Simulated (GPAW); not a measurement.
**TlBr (Pm-3m): G0W0 on several meshes in GPAW**

Wanted: mesh dependence and cost of G0W0 for TlBr (Pm-3m).

Method: PBE and many-body steps on it, plane waves, in GPAW 26.7.0.

### 1. Set-up

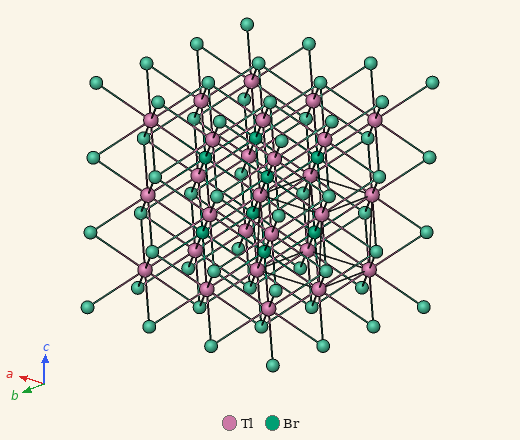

The cell as given, from a free direction (thallium pink, bromine teal). 2×2×2 cells are drawn. Some periodic images of atoms are drawn too.

Coordinates:

```cif
data_structure
_symmetry_space_group_name_H-M 'Pm-3m'
_symmetry_Int_Tables_number 221
_cell_length_a 3.9800
_cell_length_b 3.9800
_cell_length_c 3.9800
_cell_angle_alpha 90.000
_cell_angle_beta 90.000
_cell_angle_gamma 90.000
_cell_volume 63.04
loop_
_atom_site_label
_atom_site_type_symbol
_atom_site_symmetry_multiplicity
_atom_site_Wyckoff_symbol
_atom_site_fract_x
_atom_site_fract_y
_atom_site_fract_z
_atom_site_occupancy
Tl1 Tl 1 a 0.00000 0.00000 0.00000 1
Br1 Br 1 b 0.50000 0.50000 0.50000 1
```

The cell and positions come from the Crystallography Open Database and are kept as given unless a step says otherwise. Spin-orbit coupling is left out unless a step names it.

### 2. Empty states on the mesh, 4×4×4 mesh, 947 bands

This step: GPAW 26.7.0; DFT, PBE, plane waves, PAW.

The sums over transitions need many empty states on a uniform mesh; this step solves for them.

File run.py:

```python
import json
import numpy as np
from gpaw.mpi import world
from gpaw import GPAW

calc = GPAW('gs.gpw').fixed_density(kpts={'size': (4, 4, 4), 'gamma': True},
    parallel={'domain': 1, 'band': 1},
    txt='nscf.txt')
calc.diagonalize_full_hamiltonian(nbands=947)
calc.write('full.gpw', mode='all')
res = {}
kpts = calc.get_ibz_k_points()
res['kpts'] = kpts
res['eigenvalues'] = [calc.get_eigenvalues(kpt=k) for k in range(len(kpts))]
res['n_electrons'] = calc.get_number_of_electrons()

if world.rank == 0:
    with open('result.json', 'w') as f:
        json.dump(res, f, default=lambda x: x.tolist())
```

Launch:

```console
mpirun -n 4 gpaw python run.py
```

Numbers of over 12 decimals in the logs are rounded to 6 here.

Output:

```text
Diagonalizing LCAO Hamiltonian
Converting LCAO to pw mode
convergence criteria:
- Maximum integral of absolute [eigenst]ate change: 4e-08 eV^2 / valence electron
maximum number of iterations: 100

SCF iterations
|iter     |     time |      energy | eigst |  dens |
|iter:   1|  |             | +1.07 |       |
|iter:   2|  |             | +0.19 |       |
|iter:   3|  |             | -0.20 |       |
[...]
|iter:   7|  |             | -5.45 |       |
|iter:   8|  |             | -6.47 |       |
|iter:   9|  |             | -7.52c|       |
SCF steps: 9
  __  _  _
 | _ |_)|_||  |
 |__||  | ||/\| - 26.7.0

Input parameters:
  mode=PW(ecut=450.000000),
  convergence={'density': 1e-06, 'bands': -3},
  gpts=array([20, 20, 20]),
  kpts=MonkhorstPack(size=(4, 4, 4), gamma=True),
  maxiter=100,
  nbands=17,
  occupations=Occupations(name='fermi-dirac', width=0.001, fixmagmom=False),
  parallel={'domain': 1, 'band': 1},
  xc=XC(name='PBE')
Matrix size: 1357x1357
# Writing to full.gpw (mode='all')
  [... matrices ...]

timing:  # [seconds]
  Total: 11.765  # ━━━━━━━━━━━━━━━━━━━━━━━━━━━━━━━━━━━━━━━━━━━━━━━━━━━━━━━━━━
```

The job ended after 15 s (4 MPI ranks of Arm Neoverse V2, shared host; peak memory 1.3 GiB; 59 s of CPU time).

This step gave:

```yaml
gap: 1.811 eV
k_of_the_valence_top: 0.5, 0, 0
k_of_the_conduction_bottom: 0.5, 0, 0
least_direct_gap: 1.811 eV
k_points_computed: 10
lowest_point_of_the_top_converged_band_above_the_valence_top: 339.4476 eV
```

On this mesh the gap is 1.811 eV.

### 3. 4×4×4

Now the one-shot GW correction: screening in the RPA, then the self-energy of the levels asked for.

This step: G0W0 on PBE, plane waves, PAW.

File run.py:

```python
import json
import numpy as np
from gpaw.mpi import world
from gpaw.response.g0w0 import G0W0

gw = G0W0('full.gpw',
    filename='gw',
    kpts=[0, 4],
    bands=(8, 12),
    ecut=105,
    nbands=154,
    integrate_gamma='WS',
    ppa=True)
gw.calculate()
res = {mode: {k: v for k, v in r.items() if k != 'sigma_eskwn'}
       for mode, r in gw.all_results.items()}

if world.rank == 0:
    with open('result.json', 'w') as f:
        json.dump(res, f, default=lambda x: x.tolist())
```

Launch:

```console
mpirun -n 4 gpaw python run.py
```

Output:

```text
Using integrator: PointIntegrator
FrequencyGridDescriptor(from 0.000+0.000j to 0.000+27.211j eV, 2 points)
Nonperiodic BCs:  [False False False]
Using integrator: PointIntegrator
FrequencyGridDescriptor(from 0.000+0.000j to 0.000+27.211j eV, 2 points)
Nonperiodic BCs:  [False False False]
  ___  _ _ _
 |   || | | |
 | | || | | |
 |__ ||_____|
 |___|

BZ k-points: Symmetries present (total): 48

  [... matrices ...]
64 k-points: 4 x 4 x 4 Monkhorst-Pack grid + [1/8,1/8,1/8]
10 k-points in the irreducible part of the Brillouin zone
       k-points in crystal coordinates                weights
   0:     0.00000000    0.00000000    0.00000000          1/64
   1:     0.25000000    0.00000000    0.00000000          6/64
   2:     0.25000000    0.25000000    0.00000000         12/64
   3:     0.25000000    0.25000000    0.25000000          8/64
   4:     0.50000000    0.00000000    0.00000000          3/64
   5:     0.50000000    0.25000000    0.00000000         12/64
   6:     0.50000000    0.25000000    0.25000000         12/64
   7:     0.50000000    0.50000000    0.00000000          3/64
   8:     0.50000000    0.50000000    0.25000000          6/64
   9:     0.50000000    0.50000000    0.50000000          1/64

Distributing spins, k-points and bands (1 x 2 x 4) over 4 processes
Number of blocks: 1

Quasi particle states:
k-points (IBZ indices): [0, 4]
Band range: (8, 12)
  [... matrices ...]
Computational parameters:
Plane wave cut-off: 105 eV
Number of bands: 154
Coulomb cutoff: None
Broadening: 0.1 eV

fxc modes: GW
Kernel: RPA
Using Godby-Needs plasmon-pole approximation:
  Fitting energy: i*E0, E0 = 1.000 Hartree
Summing all q:

Calculating screened Coulomb potential
No Coulomb truncation
FrequencyGridDescriptor(from 0.000+0.000j to 0.000+27.211j eV, 2 points)
Removing empty qpoint cache files...

Calculating chi0 body with:
    Ground state adapter containing:
    Number of spins: 1
    Number of kpoints: 64
    Number of irreducible kpoints: 10
    Number of completely occupied states: 10
    Number of partially occupied states: 10
    Occupied states memory: 1.220703125 M / cpu

    Linear response parametrization:
    q_c: [0.0, 0.0, 0.0]
    Number of frequency points: 2
    Planewave cutoff: 105.0
    Number of bands: 154
    Number of planewaves: 171
    Broadening (eta): 1e-06
    comm.size: 4
    kncomm.size: 4
    blockcomm.size: 1

    Memory estimate of potentially large arrays:
        chi0_wGG: 0.892365 M / cpu
Integrating chi0 body.

Symmetries of q_c:
    Direct symmetries (Uq -> q): 48
    Indirect symmetries (TUq -> q): 0
In total 48 allowed symmetries.

  [... matrices ...]
10 groups of equivalent kpoints. 84.375% reduction.

Integral kind: response function
Integrating chi0 head and wings.

Symmetries of q_c:
    Direct symmetries (Uq -> q): 48
    Indirect symmetries (TUq -> q): 0
In total 48 allowed symmetries.

  [... matrices ...]
10 groups of equivalent kpoints. 84.375% reduction.

Integral kind: response function wings

Calculating chi0 body with:
    Ground state adapter containing:
    Number of spins: 1
    Number of kpoints: 64
    Number of irreducible kpoints: 10
    Number of completely occupied states: 10
    Number of partially occupied states: 10
    Occupied states memory: 1.220703125 M / cpu

    Linear response parametrization:
[... the further q-points ...]

Results:
f:      Occupation numbers
eps:     KS-eigenvalues [eV]
vxc:     KS vxc [eV]
exx:     Exact exchange [eV]
sigma:   Self-energies [eV]
dsigma:  Self-energy derivatives
Z:       Renormalization factors
qp:      QP-energies [eV]

k-point 0 (0): (0.000, 0.000, 0.000)                GW
band       f     eps     vxc     exx   sigma  dsigma       Z      qp
                                                                   GW
   8   1.000   1.839 -15.021 -18.730   2.544  -0.278   0.782   0.927
   9   1.000   1.839 -15.021 -18.730   2.544  -0.278   0.782   0.927
  10   0.000  10.163  -9.274  -5.135  -4.031  -0.228   0.815  10.251
  11   0.000  10.163  -9.274  -5.135  -4.031  -0.228   0.815  10.251

k-point 1 (4): (0.500, 0.000, 0.000)                GW
band       f     eps     vxc     exx   sigma  dsigma       Z      qp
                                                                   GW
   8   1.000   2.341 -16.115 -19.673   2.479  -0.275   0.785   1.493
   9   1.000   3.171 -16.654 -18.881   1.347  -0.250   0.800   2.468
  10   0.000   4.983 -10.224  -6.880  -3.113  -0.208   0.828   5.173
  11   0.000   8.878 -11.053  -6.604  -3.818  -0.223   0.818   9.394
```

Run time: 29 s. Hardware: 4 MPI ranks; peak memory 1.2 GiB; 1.9 min of CPU time.

Numbers from this step:

```
G0W0 gap on the points computed              : 2.706 eV
least direct G0W0 gap on the computed points : 2.706 eV
Z at the valence top                         : 0.8001
Z at the conduction bottom                   : 0.8276
starting gap on the mesh                     : 1.811 eV
k of the valence top                         : 0.5, 0, 0
k of the conduction bottom                   : 0.5, 0, 0
```

The gap on the mesh goes from 1.81 eV to 2.71 eV, a correction of +0.89 eV.

### 4. Empty states on the mesh, 6×6×6 mesh, 164 bands

This step: DFT, PBE, plane waves, PAW.

File run.py:

```python
import json
import numpy as np
from gpaw.mpi import world
from gpaw import GPAW

calc = GPAW('gs.gpw').fixed_density(kpts={'size': (6, 6, 6), 'gamma': True},
    parallel={'domain': 1, 'band': 1},
    txt='nscf.txt')
calc.diagonalize_full_hamiltonian(nbands=164)
calc.write('full.gpw', mode='all')
res = {}
kpts = calc.get_ibz_k_points()
res['kpts'] = kpts
res['eigenvalues'] = [calc.get_eigenvalues(kpt=k) for k in range(len(kpts))]
res['n_electrons'] = calc.get_number_of_electrons()

if world.rank == 0:
    with open('result.json', 'w') as f:
        json.dump(res, f, default=lambda x: x.tolist())
```

Launch:

```console
mpirun -n 4 gpaw python run.py
```

Output:

```text
Diagonalizing LCAO Hamiltonian
Converting LCAO to pw mode
convergence criteria:
- Maximum integral of absolute [eigenst]ate change: 4e-08 eV^2 / valence electron
maximum number of iterations: 100

SCF iterations
|iter     |     time |      energy | eigst |  dens |
|iter:   1|  |             | +1.05 |       |
|iter:   2|  |             | +0.38 |       |
|iter:   3|  |             | -0.43 |       |
[...]
|iter:   7|  |             | -5.74 |       |
|iter:   8|  |             | -6.77 |       |
|iter:   9|  |             | -7.68c|       |
SCF steps: 9
  __  _  _
 | _ |_)|_||  |
 |__||  | ||/\| - 26.7.0

Input parameters:
  mode=PW(ecut=450.000000),
  convergence={'density': 1e-06, 'bands': -3},
  gpts=array([20, 20, 20]),
  kpts=MonkhorstPack(size=(6, 6, 6), gamma=True),
  maxiter=100,
  nbands=17,
  occupations=Occupations(name='fermi-dirac', width=0.001, fixmagmom=False),
  parallel={'domain': 1, 'band': 1},
  xc=XC(name='PBE')
Matrix size: 1366x1366
# Writing to full.gpw (mode='all')
  [... matrices ...]

timing:  # [seconds]
  Total: 11.594  # ━━━━━━━━━━━━━━━━━━━━━━━━━━━━━━━━━━━━━━━━━━━━━━━━━━━━━━━━━━
```

The job ended after 15 s (4 MPI ranks; peak memory 1.5 GiB).

This step gave:

```
gap                                                           : 1.811 eV
k of the valence top                                          : 0.5, 0, 0
k of the conduction bottom                                    : 0.5, 0, 0
least direct gap                                              : 1.811 eV
k points computed                                             : 20
lowest point of the top converged band, above the valence top : 94.3706 eV
```

On this mesh the gap is 1.811 eV.

### 5. 6×6×6

This step: G0W0 on PBE, plane waves, PAW.

File run.py:

```python
import json
import numpy as np
from gpaw.mpi import world
from gpaw.response.g0w0 import G0W0

gw = G0W0('full.gpw',
    filename='gw',
    kpts=[0, 10],
    bands=(8, 12),
    ecut=105,
    nbands=154,
    integrate_gamma='WS',
    ppa=True)
gw.calculate()
res = {mode: {k: v for k, v in r.items() if k != 'sigma_eskwn'}
       for mode, r in gw.all_results.items()}

if world.rank == 0:
    with open('result.json', 'w') as f:
        json.dump(res, f, default=lambda x: x.tolist())
```

Launch:

```console
mpirun -n 4 gpaw python run.py
```

Output:

```text
Using integrator: PointIntegrator
FrequencyGridDescriptor(from 0.000+0.000j to 0.000+27.211j eV, 2 points)
Nonperiodic BCs:  [False False False]
Using integrator: PointIntegrator
FrequencyGridDescriptor(from 0.000+0.000j to 0.000+27.211j eV, 2 points)
Nonperiodic BCs:  [False False False]
  ___  _ _ _
 |   || | | |
 | | || | | |
 |__ ||_____|
 |___|

BZ k-points: Symmetries present (total): 48

  [... matrices ...]
216 k-points: 6 x 6 x 6 Monkhorst-Pack grid + [1/12,1/12,1/12]
20 k-points in the irreducible part of the Brillouin zone
       k-points in crystal coordinates                weights
   0:     0.00000000    0.00000000    0.00000000          1/216
   1:     0.16666667    0.00000000    0.00000000          6/216
   2:     0.16666667    0.16666667    0.00000000         12/216
[...]
9:     0.33333333    0.33333333    0.33333333          8/216
          ...
  19:     0.50000000    0.50000000    0.50000000          1/216

Distributing spins, k-points and bands (1 x 2 x 4) over 4 processes
Number of blocks: 1

Quasi particle states:
k-points (IBZ indices): [0, 10]
Band range: (8, 12)
  [... matrices ...]
Computational parameters:
Plane wave cut-off: 105 eV
Number of bands: 154
Coulomb cutoff: None
Broadening: 0.1 eV

fxc modes: GW
Kernel: RPA
Using Godby-Needs plasmon-pole approximation:
  Fitting energy: i*E0, E0 = 1.000 Hartree
Summing all q:

Calculating screened Coulomb potential
No Coulomb truncation
FrequencyGridDescriptor(from 0.000+0.000j to 0.000+27.211j eV, 2 points)
Removing empty qpoint cache files...

Calculating chi0 body with:
    Ground state adapter containing:
    Number of spins: 1
    Number of kpoints: 216
    Number of irreducible kpoints: 20
    Number of completely occupied states: 10
[...]
Number of frequency points: 2
    Planewave cutoff: 105.0
    Number of bands: 154
    Number of planewaves: 171
    Broadening (eta): 1e-06
    comm.size: 4
    kncomm.size: 4
    blockcomm.size: 1

    Memory estimate of potentially large arrays:
        chi0_wGG: 0.892365 M / cpu
Integrating chi0 body.

Symmetries of q_c:
    Direct symmetries (Uq -> q): 48
    Indirect symmetries (TUq -> q): 0
In total 48 allowed symmetries.

  [... matrices ...]
20 groups of equivalent kpoints. 90.740741% reduction.

Integral kind: response function
Integrating chi0 head and wings.

Symmetries of q_c:
    Direct symmetries (Uq -> q): 48
    Indirect symmetries (TUq -> q): 0
In total 48 allowed symmetries.

  [... matrices ...]
20 groups of equivalent kpoints. 90.740741% reduction.

Integral kind: response function wings

Calculating chi0 body with:
    Ground state adapter containing:
    Number of spins: 1
    Number of kpoints: 216
    Number of irreducible kpoints: 20
    Number of completely occupied states: 10
    Number of partially occupied states: 10
[... the further q-points ...]

Results:
f:      Occupation numbers
eps:     KS-eigenvalues [eV]
vxc:     KS vxc [eV]
exx:     Exact exchange [eV]
sigma:   Self-energies [eV]
dsigma:  Self-energy derivatives
Z:       Renormalization factors
qp:      QP-energies [eV]

k-point 0 (0): (0.000, 0.000, 0.000)                GW
band       f     eps     vxc     exx   sigma  dsigma       Z      qp
                                                                   GW
   8   1.000   1.839 -15.021 -18.713   2.521  -0.278   0.782   0.922
   9   1.000   1.839 -15.021 -18.713   2.521  -0.278   0.782   0.922
  10   0.000  10.163  -9.274  -5.143  -3.997  -0.210   0.827  10.273
[...]
k-point 1 (10): (0.500, 0.000, 0.000)                GW
band       f     eps     vxc     exx   sigma  dsigma       Z      qp
                                                                   GW
[...]
10   0.000   4.983 -10.224  -6.960  -3.027  -0.205   0.830   5.179
  11   0.000   8.878 -11.053  -6.606  -3.799  -0.216   0.823   9.410
```

Run time: 1.8 min. Hardware: 4 MPI ranks; peak memory 1.3 GiB; 7.1 min of CPU time.

This step gave:

```yaml
g0w0_gap_on_the_points_computed: 2.720 eV
least_direct_g0w0_gap_on_the_computed_points: 2.720 eV
z_at_the_valence_top: 0.8010
z_at_the_conduction_bottom: 0.8300
starting_gap_on_the_mesh: 1.811 eV
k_of_the_valence_top: 0.5, 0, 0
k_of_the_conduction_bottom: 0.5, 0, 0
```

Against G0W0 in GPAW (4×4×4 mesh, 154 bands, screening to 105 eV, Godby-Needs plasmon pole), the gap moves by +0.015 eV.

### 6. Side by side

Times are wall times on 4 MPI ranks of Arm Neoverse V2, shared host, good to a factor of about two.

```tsv
run	mesh	bands	screening cutoff (eV)	DFT gap (eV)	gap on the mesh (eV)	direct (eV)	time
4×4×4	4×4×4	154	105	1.811	2.706	2.706	29 s
6×6×6	6×6×6	154	105	1.811	2.720	2.720	1.8 min
```

### 7. What came out

```yaml
4x4x4: 2.706 eV
6x6x6: 2.720 eV
known_limits: not at the basis limit; no spin-orbit coupling; coarse k mesh
```

**Reading.** 6×6×6: +0.015 eV against 4×4×4. Bands and cutoff are finite, so the gap is not at the basis limit. The miss can reach some tenths of an eV and take either sign; the mesh is an error of its own. These stock PAW sets were not made for GW; the filled d or f shell of Br lies in the frozen core, which bears on start and correction. In the G0W0 runs levels were corrected at 2 k points alone, so a gap called «on the mesh» is the least over those, and an edge elsewhere would be missed. The 4×4×4 mesh is coarse for this cell, which bears on the long-range parts of exchange and screening. Where an edge is built on 6p states of lead, bismuth or thallium, scalar-relativistic gaps usually stand too wide, by a few tenths to over one eV. The many-body steps are scalar-relativistic: spin-orbit coupling is not in them.

[Paths, hosts, dates, memory and timing lines, banners, echoed tables and standing remarks are left out of the program output.]

[Logs are printed without paths, hosts, clocks, repeated set-up lines and the standing remarks that a program may print on its own settings, such as how far it seeks lower states.]

[Runs of the session that timed out or met a known fault of the program may be left out.]

[Hosts, paths, dates, database ids (printed as entryN), source tags and the programs' standing remarks are cut or masked in the printed files.]
